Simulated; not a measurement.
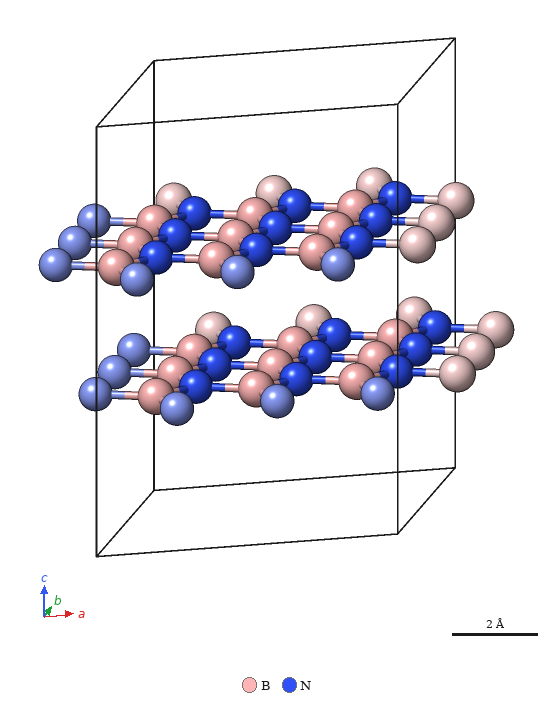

Figure 1. The structure as given in the input (ball-and-stick view of the 3 × 3 repeat of the cell, with the vacuum cut short, seen slightly off an axis; neighbours outside the cell are drawn fainter). Near neighbours in the crystal (not all of them lie inside the picture): B has 3 N at 1.45 Å; N has 3 B at 1.45 Å.

## Run report: BN, single-point calculation

BN (slab, 4 atoms in the cell), computed with DFT, revPBE, dispersion d3bj, plane waves, PAW, no spin polarisation.

The structure derives from a Materials Project entry.

Input
```yaml
crystal:
  lattice:
    - [2.5087542034, 0.0014369843, 0.0]
    - [1.2531178291, 2.173371902, 0.0]
    - [0.0, 0.0, 32.6]
  atoms:
    - { symbol: B, position: [0.4999824924, 0.4999824924, 0.4486920275] }
    - { symbol: "N", position: [0.833316954, 0.833316954, 0.4486364766] }
    - { symbol: B, position: [0.166649159, 0.166649159, 0.5513195505] }
    - { symbol: "N", position: [0.4999836157, 0.4999836157, 0.5513519453] }
  periodic: [true, true, false]
kpoints:
  mp_grid: { grid: [10, 10, 1] }
hamiltonian:
  xc: revpbe
  dispersion: d3bj
scf:
  occupations: { method: gaussian, width: 0.02 }
  mixing: { preconditioner: resta }
output:
  forces: true
  eigenvalues: true
  stress: true
```

Hardware: 1 thread of an x86-64 CPU, shared host.

Launched with:
```bash
dft run input.yaml --threads 1 --pin off --max-ram 3072MiB --backend cpu --events-out ev --progress --plain --runs-dir out
```

Output
```
Warning: 4 symmetry operations that the atoms keep within the bar at which the run's group was sought (crystal.symmetry.tolerance 1.0e-5, or twice it) were not taken beside the 2 unitary ones that the detection took (of a slab, those that keep its plane). If the more symmetric cell is meant, write the vectors of crystal.lattice to more decimals, or, with the positions in fractional coordinates, give it by lengths and angles (which lays the cell in the standard orientation, to which the deck's other Cartesian keys then refer), with the lengths that are meant to be equal typed equal, the angles likewise, and each angle that the symmetry fixes typed at its exact value (of a frozen-density pass: in the run whose state it reads). The detection then takes those 4 too, where the atoms keep them as a group. The lattice (crystal.lattice as typed, or as saved on a frozen-density pass laid at its state's geometry) misses each of them by more than the tolerance, the farthest off changing a squared length by the fraction 1.4e-5. The run does not impose them: its cell is that one, or, where this deck is also told that its lattice was moved onto its group, that cell laid onto the operations that were taken. If the cell is strained on purpose, what lies past the tolerance is rightly left out.
Engine: dft, x86_64-unknown-linux-gnu
Pseudopotentials: kind: paw
Pseudopotential: B, paw, valence charge 3, recommended cutoff 420 eV (normal), B.paw
Pseudopotential: N, paw, valence charge 5, recommended cutoff 420 eV (normal), N.paw
Functional definition: revPBE
  parameter kappa = 1.245
  parameter beta = 0.06672455060314922
  exchange = pbe_x(kappa = kappa, mu = beta*pi^2/3)
  correlation = pbe_c(beta = beta)
Crystal: 4 atoms, lattice volume = 177.691 Å³
Basis set: ecut = 420 eV, 3475 PW (Γ), exchange–correlation on 36×36×450 points (8 copies of the dense FFT grid, shifted against one another)
Bands: 12, of which v1, the nominal top of the filled ones, is band 8 counted from 1 (7 counted from 0)
Symmetry: 2 space group operations
k-points: 31 of 100 (time reversal used)
Non-local potential: B, projectors of the file, l = 0: 2, l = 1: 2, l = 2: 1
Non-local potential: N, projectors of the file, l = 0: 2, l = 1: 2, l = 2: 1
PAW form: soft (Blöchl's): semilocal exchange-correlation on the pseudo side does not see the compensation charge
PAW frozen core: B, regenerated for the run's functional, and the local potential with it (the file was generated under x = pbe(κ = 0.804, μ = 0.2195149727645171), c = pbe(β = 0.06672455060314922))
PAW frozen core: N, regenerated for the run's functional, and the local potential with it (the file was generated under x = pbe(κ = 0.804, μ = 0.2195149727645171), c = pbe(β = 0.06672455060314922))
PAW one-centre angular grid: B, 110 points (default); XC on 64 Gauss nodes
PAW one-centre angular grid: N, 110 points (default); XC on 64 Gauss nodes
Initial density: superposition of atomic densities (neutral atoms: chi_scale 0, normalization atom), corrected by the library's trained network
Initial wavefunctions: pseudopotential atomic-orbital guess
Functional: x = revpbe(κ = 1.245, μ = 0.2195149727645171), c = pbe(β = 0.06672455060314922)
SCF iter   1: F=—  HF=-1089.529428 eV  |F-HF|=—  |Δ(HF+E_count)|=         —  Δρ=1.43e-3  dr2=3.17e-3  ethr=1.77e-3  ⟨swp⟩=11.3  Hψ=3668  notcnv=0
preconditioner: resta → Resta (q_TF=auto, 1.827 Å⁻¹)  ε∞=1.6, the Penn estimate 1.5751269188263357  [insulator: Δε(μ)=4.694 eV  Ē_g=14.693 eV  σ=0.020 eV  W_gap=1.00  ℏωp=11.1 eV  vacuum switching on, ρ_ref=1.6e-2 e/Å³]
SCF iter   2: F=—  HF=-1089.531523 eV  |F-HF|=—  |Δ(HF+E_count)|=   2.10e-3  Δρ=7.55e-4  dr2=4.22e-4  ethr=1.98e-5  ⟨swp⟩=4.6  Hψ=1342  notcnv=0
SCF iter   3: F=—  HF=-1089.532005 eV  |F-HF|=—  |Δ(HF+E_count)|=   4.82e-4  Δρ=2.61e-4  dr2=6.92e-5  ethr=2.64e-6  ⟨swp⟩=3.5  Hψ=749  notcnv=0
SCF iter   4: F=—  HF=-1089.532031 eV  |F-HF|=—  |Δ(HF+E_count)|=   2.56e-5  Δρ=3.42e-5  dr2=1.28e-6  ethr=4.33e-7  ⟨swp⟩=4.0  Hψ=984  notcnv=0
SCF iter   5: F=—  HF=-1089.532033 eV  |F-HF|=—  |Δ(HF+E_count)|=   1.92e-6  Δρ=1.53e-5  dr2=2.82e-7  ethr=8.00e-9  ⟨swp⟩=2.7  Hψ=784  notcnv=0
iter 6 met the thresholds in force, and the SCF goes on: an eigenvalue changes by 17.40 meV, over its tolerance of 10.00 meV (output.eigenvalues, Limitations)
SCF iter   6: F=-1089.532033 eV  HF=-1089.532033 eV  |F-HF|=1.22e-7  |Δ(HF+E_count)|=   4.46e-7  Δρ=4.64e-6  dr2=4.21e-8  ethr=6.25e-10  ⟨swp⟩=12.1  Hψ=2569  notcnv=0
SCF iter   7: F=-1089.532033 eV  HF=-1089.532033 eV  |F-HF|=1.13e-8  |Δ(HF+E_count)|=   1.25e-7  Δρ=1.69e-6  dr2=5.18e-9  ethr=2.63e-10  ⟨swp⟩=5.3  Hψ=1850  notcnv=0
SCF 1 converged in 7 iterations: F = -1089.532033 eV  dr2 = 5.18e-9
  greatest PAW one-centre occupation: 0.799 electrons in one spin orbital (limit 2), on the N atom at site 3 (counted from 0), in its partial waves of l = 0
SCF converged after 7 iterations
an eigenvalue changed by more than its tolerance at an iteration that met the thresholds in force, so the SCF went on 1 time: the last check found none over its tolerance
Free energy (F): -1089.532033 eV
Harris-Foulkes:  -1089.532033 eV  (|F-HF|=1.13e-8)
Internal energy: -1089.532033 eV  (E = F + TS)
E sigma→0 (E₀):  -1089.532033 eV
Fermi energy:    -3.466009 eV
--- Per-component energies (eV) ---
  E_band       = -205.843880
  E_kinetic    = 366.312984
  E_local      = -26865.798746  (includes V_loc(G=0)·N_el)
  E_nonlocal   = 113.815312
  E_hartree    = 13226.533863
  E_xc         = -184.801537
  E_vxc        = -228.873935  (∫ρ·V_xc dr)
  E_paw        = -416.812773  (= ΣΔE_a)
  E_vpaw       = -44.366840  (= ΣTr[D̂ρ^β])
  E_aug_tail   = 0.000200  (compensation charges beyond the density's cutoff)
  E_ewald      = 12672.158995
  E_disp       = -0.894822  (pairwise vdW)
  E_core_change = -0.045511  (= ΣΔE_core)
  E_smearing   = -0.000000  (= −TS)
  E_closure    = -0.000000  (closes the sum)
  Σ components = -1089.532033   (vs F -1089.532033, Δ=0.00e0)
--- Forces (eV/Å), atoms counted from 1 ---
  atom   1  B      0.00009624     0.00005564     0.02693513
  atom   2  N     -0.00009526    -0.00005507     0.02788231
  atom   3  B      0.00009614     0.00005558    -0.02966231
  atom   4  N     -0.00009696    -0.00005606    -0.02519463
  max |Σ_I F_I| component: 3.95e-5 eV/Å
--- 2D stress c σ (N/m, compression-positive) ---
        0.827361       0.001362       0.000000
        0.001362       0.825792       0.000000
        0.000000       0.000000       0.000000
  P = ½ c Tr σ = 0.8266 N/m
--- Band table (eV; the first three rows and the last of 31) ---
  k-point 0: bands = ["-23.5078", "-23.3390", "-11.4124", "-10.4273", "-7.1142", "-7.1141", "-7.0091", "-7.0089", "-0.9514 (-0.9515°)", "-0.5561 (-0.5571°)", "0.2829", "0.4470"]
  k-point 1: bands = ["-23.3152", "-23.1489", "-11.1504", "-10.1792", "-7.9056", "-7.8004", "-7.4757", "-7.3702", "-0.6220 (-0.6221°)", "-0.2454 (-0.2464°)", "0.6035", "0.7637"]
  k-point 2: bands = ["-22.7538", "-22.5947", "-10.3860", "-9.7935", "-9.6849", "-9.4308", "-8.2911", "-8.1847", "0.3124 (0.3123°)", "0.6563 (0.6555°)", "1.5476", "1.7013"]
  k-point 30: bands = ["-20.4121", "-20.3018", "-14.6710", "-14.5526", "-9.9039", "-9.7963", "-6.8052", "-6.4943", "-1.1253", "-0.5929", "3.9725", "4.0652"]
  ° read free of the cell's end (the report's vacuum.weakly_bound_levels)
```

Summary

| quantity | value |
| --- | --- |
| outcome | converged |
| electrons treated | 16 |
| free energy | −1089.5320 eV |
| Fermi energy | −3.466 eV |
| gap on the k-point mesh | 4.68 eV |
| largest force (length of the vector) | 0.030 eV/Å |
| wall time | 12 s |
| peak memory | 0.51 GiB |

Settings chosen away from the usual ones: scf.mixing.preconditioner set to resta; hamiltonian.xc set to revpbe (from pbe); basis.ecutwfc removed. Warnings of the run: near-symmetries of the structure were not used.
